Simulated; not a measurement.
# AlB (singlet): the correlation ladder at distance B1–Al2 = 2.080 Å, cc-pVDZ

Aim: climb from Hartree-Fock through coupled cluster and multireference methods for AlB (singlet) at one geometry and basis, and see what each rung misses.

Computed with an electronic-structure code, Gaussian basis. Level: cc-pVDZ, core rule «outside noble gas», up to 6 orbitals frozen.

Plan: UHF; CCSD(T) on RHF; CCSD(T) on UHF; BCCD(T) on RHF; CISD; CCSDT(Q) on RHF; CCSDT(Q) on UHF; CCSDTQ on RHF; CASSCF and MRCISD+Q, 2 electrons in 2 orbitals; CASSCF and NEVPT2, 2 electrons in 2 orbitals; CASSCF and MRCISD+Q, 6 electrons in 8 orbitals; CASSCF and NEVPT2, 6 electrons in 8 orbitals; Full CI.

19 further runs of the same task are left out: 1 for a known fault of the program, 13 that didn't finish, 5 set aside as unsound or not needed.

**1. The geometry**

The geometry derives from a PBE0/def2-TZVP stationary point (not a proven minimum). One bond is set to the value named and the two fragments are kept rigid.

2 atoms, charge 0, spin multiplicity 1.

Atoms are counted from 1 here; the program's logs count them from 0.

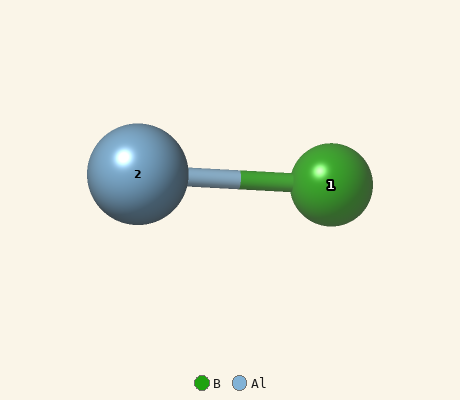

The structure; boron green, aluminium light blue; atoms are numbered from 1 in the order of the file.

In the tables R marks a restricted determinant and U an unrestricted one; 'pair' is the active space of 2 electrons in 2 orbitals; 'valence' is the active space of 6 electrons in 8 orbitals; energies count from the table's Hartree-Fock row.

**2. UHF**

in.yaml reads:

```yaml
crystal:
  periodic: [false, false, false]
  atoms:
    - {symbol: B, position_ang: [0.000000, 0.000000, 0.000000]}
    - {symbol: Al, position_ang: [0.000000, 0.000000, 2.080524]}
basis:
  gaussian: {orbitals: cc-pVDZ}
magnetization: {spin_polarized: true, initial_magnetization: 0}
hamiltonian: {xc: hf}
output: {orbitals: {seedname: orbitals}}
```

On the command line:

```bash
> dft run in.yaml --threads 1 --pin off --events-out ev --progress --plain --max-ram 2393MiB
```

The log of the run:

```text
Functional definition: HF
  name "HF"
  cite "Fock, Z. Phys. 61, 126 (1930) doi:10.1007/BF01340294"
  parent pbe
  exchange = exact_x
  correlation = 0
315 factors; integrals over basis functions are off by at most 8.3e-4 eV
mean field evaluation 1: about -7248.2503 eV, gradient 3.0e0 eV
mean field evaluation 2: about -7248.2883 eV, gradient 3.1e0 eV
mean field evaluation 4: about -7248.5111 eV, gradient 7.7e-1 eV
mean field evaluation 8: about -7248.5460 eV, gradient 2.4e-1 eV
mean field evaluation 16: about -7248.7827 eV, gradient 1.5e0 eV
mean field evaluation 32: about -7250.2068 eV, gradient 3.1e-5 eV
mean field evaluation 64: about -7249.3634 eV, gradient 1.1e-1 eV
mean field evaluation 96: about -7250.1225 eV, gradient 2.6e-1 eV
mean field evaluation 128: about -7250.2043 eV, gradient 8.2e-2 eV
mean field evaluation 160: about -7249.5277 eV, gradient 1.4e0 eV
mean field evaluation 192: about -7249.2007 eV, gradient 6.1e0 eV
mean field evaluation 224: about -7250.0267 eV, gradient 6.0e-5 eV
mean field evaluation 256: about -7248.5510 eV, gradient 1.7e-3 eV
mean field -7250.20681207 eV, -266.4401859770 hartree, gradient 1.1e-5 eV, S^2 1.257810; 12 other end points of the search recorded, 0 dependent functions left out
reference -7250.20681207 eV, -266.4401859770 hartree; 9, 9 occupied and 23, 23 virtual orbitals, 315 factors
Total energy: -7250.20681207 eV, -266.4401859770 hartree
```

Wall time 0.78 s (1 thread of Arm Neoverse V1, shared host).

From the report: ⟨S²⟩ of the determinant 1.258 (pure singlet: 0.00). The determinant is far from a pure spin state, so its energy mixes those of several spin states (harmless only where they are near-degenerate, as at dissociation).

The unrestricted solution breaks the spin symmetry, so the restricted determinant is unstable here.

**3. CCSD(T) on RHF**

in.yaml reads:

```yaml
crystal:
  periodic: [false, false, false]
  atoms:
    - {symbol: B, position_ang: [0.000000, 0.000000, 0.000000]}
    - {symbol: Al, position_ang: [0.000000, 0.000000, 2.080524]}
basis:
  gaussian: {orbitals: cc-pVDZ}
magnetization: {spin_polarized: false}
correlation: {method: ccsd_t, electrons: outside_noble_gas}
```

The command is unchanged.

The log of the run (excerpt; [...] marks lines left out):

```text
Functional definition: HF
  name "HF"
  cite "Fock, Z. Phys. 61, 126 (1930) doi:10.1007/BF01340294"
  parent pbe
[...]
315 factors; integrals over basis functions are off by at most 8.3e-4 eV
[...]
mean field -7248.86389247 eV, -266.3908345919 hartree, gradient 1.2e-6 eV, S^2 0.000000; 12 other end points of the search recorded, 0 dependent functions left out; unrestricted orbitals would lower it
determinant -7248.86389247 eV, -266.3908345919 hartree, with singles and doubles -7252.54446259 eV, -266.5260930490 hartree
determinant -7248.84092384 eV, -266.3899905102 hartree, with singles and doubles -7252.45059545 eV, -266.5226434953 hartree
determinant -7248.55102345 eV, -266.3793368675 hartree, with singles and doubles -7252.78281570 eV, -266.5348523642 hartree
determinant -7248.86389247 eV, -266.3908345919 hartree, with singles and doubles -7252.50302246 eV, -266.5245701522 hartree
determinant -7248.84092384 eV, -266.3899905102 hartree, with singles and doubles -7252.48241362 eV, -266.5238127915 hartree
determinant -7248.55102345 eV, -266.3793368675 hartree, with singles and doubles -7252.78846635 eV, -266.5350600218 hartree
[...]
unrestricted determinant -7250.20681207 eV, -266.4401859769 hartree, S^2 1.2578
6 core orbitals not correlated: weight in the atoms' cores, before any rotation towards them, 1.000 or more for the frozen orbitals, at most 0.000 for the correlated occupied ones
reference -7248.55102345 eV, -266.3793368675 hartree; 3, 3 occupied and 23, 23 virtual orbitals, 315 factors
second order -3.15881294 eV of doubles, -0.00000000 eV of singles
cycle   1  -4.23744345 eV  change   -5.5e-7 eV  update   2.5e-6
perturbative correction -0.28591591 eV, -0.0105072158 hartree
Total energy: -7253.07438281 eV, -266.5455672579 hartree
```

Wall time 1.5 s (1 thread of Arm Neoverse V1, shared host).

From the report: correlation -4.5234 eV; T1 0.060; largest double amplitude 0.17.

**4. CCSD(T) on UHF**

in.yaml: that of step 3 with these lines changed.

```diff
@@ -7,3 +7,3 @@
   gaussian: {orbitals: cc-pVDZ}
-magnetization: {spin_polarized: false}
+magnetization: {spin_polarized: true, initial_magnetization: 0}
 correlation: {method: ccsd_t, electrons: outside_noble_gas}
```

The command is unchanged.

The log of the run (excerpt; [...] marks lines left out):

```text
Functional definition: HF
  name "HF"
  cite "Fock, Z. Phys. 61, 126 (1930) doi:10.1007/BF01340294"
  parent pbe
[...]
315 factors; integrals over basis functions are off by at most 8.3e-4 eV
[...]
mean field -7250.20681207 eV, -266.4401859770 hartree, gradient 2.1e-6 eV, S^2 1.257810; 30 other end points of the search recorded, 0 dependent functions left out
determinant -7250.20681207 eV, -266.4401859770 hartree, with singles and doubles -7253.18039083 eV, -266.5494629806 hartree
determinant -7250.04376184 eV, -266.4341939915 hartree, with singles and doubles -7253.17016416 eV, -266.5490871577 hartree
determinant -7250.02670543 eV, -266.4335671799 hartree, with singles and doubles -7253.18039173 eV, -266.5494630140 hartree
determinant -7249.82237048 eV, -266.4260580089 hartree, with singles and doubles -7253.04173097 eV, -266.5443673248 hartree
[...]
determinant -7249.82237048 eV, -266.4260580089 hartree, with singles and doubles -7253.09801291 eV, -266.5464356479 hartree
determinant -7249.53682831 eV, -266.4155645277 hartree, with singles and doubles -7253.24604144 eV, -266.5518755963 hartree
[...]
6 core orbitals not correlated: weight in the atoms' cores, before any rotation towards them, 1.000 or more for the frozen orbitals, at most 0.000 for the correlated occupied ones
reference -7249.53682830 eV, -266.4155645276 hartree; 3, 3 occupied and 23, 23 virtual orbitals, 315 factors
second order -2.68028112 eV of doubles, -0.00000000 eV of singles
cycle   1  -3.70918888 eV  change    2.4e-5 eV  update   1.0e-4
[...]
cycle   5  -3.70921502 eV  change   -1.4e-6 eV  update   5.2e-6
perturbative correction -0.28502604 eV, -0.0104745139 hartree
WARN: the results are in doubt because among natural orbitals full CI differs from the method by +0.511 eV
Total energy: -7253.53106937 eV, -266.5623501793 hartree
In doubt: among natural orbitals full CI differs from the method by +0.511 eV
```

It took 5.5 s on 1 thread of Arm Neoverse V1, shared host.

From the report: ⟨S²⟩ of the determinant 1.014 (pure singlet: 0.00); correlation -3.9942 eV; T1 0.064; largest double amplitude 0.17. The determinant is far from a pure spin state, so its energy mixes those of several spin states (harmless only where they are near-degenerate, as at dissociation). The program marks this result as in doubt; its last lines say why.

**5. BCCD(T) on RHF**

in.yaml reads:

```yaml
crystal:
  periodic: [false, false, false]
  atoms:
    - {symbol: B, position_ang: [0.000000, 0.000000, 0.000000]}
    - {symbol: Al, position_ang: [0.000000, 0.000000, 2.080524]}
basis:
  gaussian: {orbitals: cc-pVDZ}
magnetization: {spin_polarized: false}
correlation: {method: bccd_t, electrons: outside_noble_gas}
```

Same command.

The log of the run (excerpt; [...] marks lines left out):

```text
Functional definition: HF
  name "HF"
  cite "Fock, Z. Phys. 61, 126 (1930) doi:10.1007/BF01340294"
  parent pbe
[...]
315 factors; integrals over basis functions are off by at most 8.3e-4 eV
[...]
mean field -7248.86389247 eV, -266.3908345919 hartree, gradient 1.2e-6 eV, S^2 0.000000; 12 other end points of the search recorded, 0 dependent functions left out; unrestricted orbitals would lower it
determinant -7248.86389247 eV, -266.3908345919 hartree, with singles and doubles -7252.54446259 eV, -266.5260930490 hartree
determinant -7248.84092384 eV, -266.3899905102 hartree, with singles and doubles -7252.45059545 eV, -266.5226434953 hartree
determinant -7248.55102345 eV, -266.3793368675 hartree, with singles and doubles -7252.78281570 eV, -266.5348523642 hartree
determinant -7248.86389247 eV, -266.3908345919 hartree, with singles and doubles -7252.50302246 eV, -266.5245701522 hartree
determinant -7248.84092384 eV, -266.3899905102 hartree, with singles and doubles -7252.48241362 eV, -266.5238127915 hartree
determinant -7248.55102345 eV, -266.3793368675 hartree, with singles and doubles -7252.78846635 eV, -266.5350600218 hartree
[...]
unrestricted determinant -7250.20681207 eV, -266.4401859769 hartree, S^2 1.2578
6 core orbitals not correlated: weight in the atoms' cores, before any rotation towards them, 1.000 or more for the frozen orbitals, at most 0.000 for the correlated occupied ones
reference -7248.55102345 eV, -266.3793368675 hartree; 3, 3 occupied and 23, 23 virtual orbitals, 315 factors
second order -3.15881294 eV of doubles, -0.00000000 eV of singles
cycle   1  -4.19511324 eV  change    4.2e-2 eV  update   2.5e-2
[...]
cycle  12  -4.19439236 eV  change   -7.4e-6 eV  update   7.1e-6
perturbative correction -0.32455405 eV, -0.0119271414 hartree
Total energy: -7253.06996986 eV, -266.5454050850 hartree
```

Wall time 1.7 s (1 thread of Arm Neoverse V1, shared host).

From the report: correlation -4.5189 eV; largest double amplitude 0.17.

**6. CISD**

in.yaml reads:

```yaml
crystal:
  periodic: [false, false, false]
  atoms:
    - {symbol: B, position_ang: [0.000000, 0.000000, 0.000000]}
    - {symbol: Al, position_ang: [0.000000, 0.000000, 2.080524]}
basis:
  gaussian: {orbitals: cc-pVDZ}
correlation: {active_space: {ras: {orbitals: [3, 0, 23], electrons: 6, max_holes: 2, max_particles: 2}, fixed_orbitals: true}}
```

The command is unchanged.

The log of the run:

```text
Functional definition: HF
  name "HF"
  cite "Fock, Z. Phys. 61, 126 (1930) doi:10.1007/BF01340294"
  parent pbe
  exchange = exact_x
  correlation = 0
315 factors; integrals over basis functions are off by at most 8.3e-4 eV
mean field evaluation 1: about -7248.2925 eV, gradient 4.3e0 eV
mean field evaluation 2: about -7248.2935 eV, gradient 4.3e0 eV
mean field evaluation 4: about -7248.5119 eV, gradient 1.1e0 eV
mean field evaluation 8: about -7248.5509 eV, gradient 7.3e-2 eV
mean field evaluation 16: about -7248.8577 eV, gradient 3.9e-1 eV
mean field evaluation 32: about -7248.5510 eV, gradient 2.9e-6 eV
mean field evaluation 64: about -7248.5510 eV, gradient 3.9e-4 eV
mean field evaluation 96: about -7248.8431 eV, gradient 2.0e-1 eV
mean field -7248.86389247 eV, -266.3908345919 hartree, gradient 1.2e-6 eV, S^2 0.000000; 11 other end points of the search recorded, 0 dependent functions left out
reference -7248.86389247 eV, -266.3908345919 hartree; 9, 9 occupied and 23, 23 virtual orbitals, 315 factors
state -7252.24010921 eV, -266.5149082687 hartree
Total energy: -7252.24010921 eV, -266.5149082687 hartree
```

Wall time 0.63 s (1 thread of Arm Neoverse V1, shared host).

From the report: 3,490 determinants.

**7. CCSDT(Q) on RHF**

in.yaml reads:

```yaml
crystal:
  periodic: [false, false, false]
  atoms:
    - {symbol: B, position_ang: [0.000000, 0.000000, 0.000000]}
    - {symbol: Al, position_ang: [0.000000, 0.000000, 2.080524]}
basis:
  gaussian: {orbitals: cc-pVDZ}
magnetization: {spin_polarized: false}
correlation: {method: ccsdt_q, electrons: outside_noble_gas}
```

Same command.

The log of the run (excerpt; [...] marks lines left out):

```text
Functional definition: HF
  name "HF"
  cite "Fock, Z. Phys. 61, 126 (1930) doi:10.1007/BF01340294"
  parent pbe
[...]
577 factors; integrals over basis functions are off by at most 1.2e-7 eV
[...]
mean field -7248.86390101 eV, -266.3908349059 hartree, gradient 1.2e-6 eV, S^2 0.000000; 12 other end points of the search recorded, 0 dependent functions left out; unrestricted orbitals would lower it
determinant -7248.86390101 eV, -266.3908349059 hartree, with singles and doubles -7252.54448557 eV, -266.5260938934 hartree
determinant -7248.84093169 eV, -266.3899907987 hartree, with singles and doubles -7252.45062057 eV, -266.5226444183 hartree
determinant -7248.55103366 eV, -266.3793372428 hartree, with singles and doubles -7252.78283329 eV, -266.5348530108 hartree
determinant -7248.86390101 eV, -266.3908349059 hartree, with singles and doubles -7252.50304416 eV, -266.5245709497 hartree
determinant -7248.84093169 eV, -266.3899907987 hartree, with singles and doubles -7252.48243752 eV, -266.5238136695 hartree
determinant -7248.55103366 eV, -266.3793372428 hartree, with singles and doubles -7252.78848417 eV, -266.5350606766 hartree
[...]
unrestricted determinant -7250.20682792 eV, -266.4401865594 hartree, S^2 1.2578
6 core orbitals not correlated: weight in the atoms' cores, before any rotation towards them, 1.000 or more for the frozen orbitals, at most 0.000 for the correlated occupied ones
reference -7248.55103366 eV, -266.3793372428 hartree; 3, 3 occupied and 23, 23 virtual orbitals, 577 factors
second order -3.15883854 eV of doubles, -0.00000000 eV of singles
cycle   1  -3.71285889 eV  change   -5.5e-1 eV  update   1.3e-1
[...]
cycle  10  -4.59010622 eV  change   -2.4e-7 eV  update   1.1e-7
perturbative correction -0.07450811 eV, -0.0027381224 hartree
Total energy: -7253.21564799 eV, -266.5507586573 hartree
```

Wall time 3.5 s (1 thread of Arm Neoverse V1, shared host).

From the report: correlation -4.6646 eV; T1 0.067; largest double amplitude 0.39.

**8. CCSDT(Q) on UHF**

in.yaml: that of step 7 with these lines changed.

```diff
@@ -7,3 +7,3 @@
   gaussian: {orbitals: cc-pVDZ}
-magnetization: {spin_polarized: false}
+magnetization: {spin_polarized: true, initial_magnetization: 0}
 correlation: {method: ccsdt_q, electrons: outside_noble_gas}
```

Launched as before.

The log of the run (excerpt; [...] marks lines left out):

```text
Functional definition: HF
  name "HF"
  cite "Fock, Z. Phys. 61, 126 (1930) doi:10.1007/BF01340294"
  parent pbe
[...]
577 factors; integrals over basis functions are off by at most 1.2e-7 eV
[...]
mean field -7250.20682792 eV, -266.4401865594 hartree, gradient 1.4e-6 eV, S^2 1.257811; 29 other end points of the search recorded, 0 dependent functions left out
determinant -7250.20682792 eV, -266.4401865594 hartree, with singles and doubles -7253.18041514 eV, -266.5494638743 hartree
determinant -7250.04377882 eV, -266.4341946155 hartree, with singles and doubles -7253.17018634 eV, -266.5490879726 hartree
determinant -7250.02672098 eV, -266.4335677515 hartree, with singles and doubles -7253.18041692 eV, -266.5494639395 hartree
determinant -7249.82238902 eV, -266.4260586905 hartree, with singles and doubles -7253.04174903 eV, -266.5443679886 hartree
[...]
determinant -7249.82238902 eV, -266.4260586905 hartree, with singles and doubles -7253.09803560 eV, -266.5464364818 hartree
determinant -7249.53684520 eV, -266.4155651487 hartree, with singles and doubles -7253.24606368 eV, -266.5518764135 hartree
[...]
6 core orbitals not correlated: weight in the atoms' cores, before any rotation towards them, 1.000 or more for the frozen orbitals, at most 0.000 for the correlated occupied ones
reference -7249.53684518 eV, -266.4155651477 hartree; 3, 3 occupied and 23, 23 virtual orbitals, 577 factors
second order -2.68029467 eV of doubles, -0.00000000 eV of singles
cycle   1  -3.23301783 eV  change   -5.5e-1 eV  update   1.2e-1
[...]
cycle   7  -4.20696466 eV  change    1.1e-7 eV  update   4.9e-8
perturbative correction -0.09458018 eV, -0.0034757576 hartree
WARN: the results are in doubt because among natural orbitals full CI differs from the method by +0.718 eV
Total energy: -7253.83839002 eV, -266.5736440051 hartree
In doubt: among natural orbitals full CI differs from the method by +0.718 eV
```

Run time: 20 s. Hardware: 1 thread of Arm Neoverse V1, shared host.

From the report: ⟨S²⟩ of the determinant 1.014 (pure singlet: 0.00); correlation -4.3015 eV; T1 0.064; largest double amplitude 0.52. The determinant is far from a pure spin state, so its energy mixes those of several spin states (harmless only where they are near-degenerate, as at dissociation). Mind the lines of doubt at the end of the log.

**9. CCSDTQ on RHF**

in.yaml reads:

```yaml
crystal:
  periodic: [false, false, false]
  atoms:
    - {symbol: B, position_ang: [0.000000, 0.000000, 0.000000]}
    - {symbol: Al, position_ang: [0.000000, 0.000000, 2.080524]}
basis:
  gaussian: {orbitals: cc-pVDZ}
magnetization: {spin_polarized: false}
correlation: {method: ccsdtq, electrons: outside_noble_gas}
```

The command is unchanged.

The log of the run (excerpt; [...] marks lines left out):

```text
Functional definition: HF
  name "HF"
  cite "Fock, Z. Phys. 61, 126 (1930) doi:10.1007/BF01340294"
  parent pbe
[...]
577 factors; integrals over basis functions are off by at most 1.2e-7 eV
[...]
mean field -7248.86390101 eV, -266.3908349059 hartree, gradient 1.2e-6 eV, S^2 0.000000; 12 other end points of the search recorded, 0 dependent functions left out; unrestricted orbitals would lower it
determinant -7248.86390101 eV, -266.3908349059 hartree, with singles and doubles -7252.54448557 eV, -266.5260938934 hartree
determinant -7248.84093169 eV, -266.3899907987 hartree, with singles and doubles -7252.45062057 eV, -266.5226444183 hartree
determinant -7248.55103366 eV, -266.3793372428 hartree, with singles and doubles -7252.78283329 eV, -266.5348530108 hartree
determinant -7248.86390101 eV, -266.3908349059 hartree, with singles and doubles -7252.50304416 eV, -266.5245709497 hartree
determinant -7248.84093169 eV, -266.3899907987 hartree, with singles and doubles -7252.48243752 eV, -266.5238136695 hartree
determinant -7248.55103366 eV, -266.3793372428 hartree, with singles and doubles -7252.78848417 eV, -266.5350606766 hartree
[...]
unrestricted determinant -7250.20682792 eV, -266.4401865594 hartree, S^2 1.2578
6 core orbitals not correlated: weight in the atoms' cores, before any rotation towards them, 1.000 or more for the frozen orbitals, at most 0.000 for the correlated occupied ones
reference -7248.55103366 eV, -266.3793372428 hartree; 3, 3 occupied and 23, 23 virtual orbitals, 577 factors
second order -3.15883854 eV of doubles, -0.00000000 eV of singles
cycle   1  -3.71285889 eV  change   -5.5e-1 eV  update   1.3e-1
[...]
cycle  44  -4.70514279 eV  change   -1.2e-8 eV  update   1.4e-7
WARN: these amplitudes may be one of several solutions (largest doubles amplitude 0.89, level shift 0.00 eV)
Total energy: -7253.25617645 eV, -266.5522480511 hartree
```

Run time: 22 s. Hardware: 1 thread of Arm Neoverse V1, shared host.

From the report: correlation -4.7051 eV; T1 0.066; largest double amplitude 0.89. The report flags that the cluster equations may have other roots.

(Part 1 of 2 ends here.)
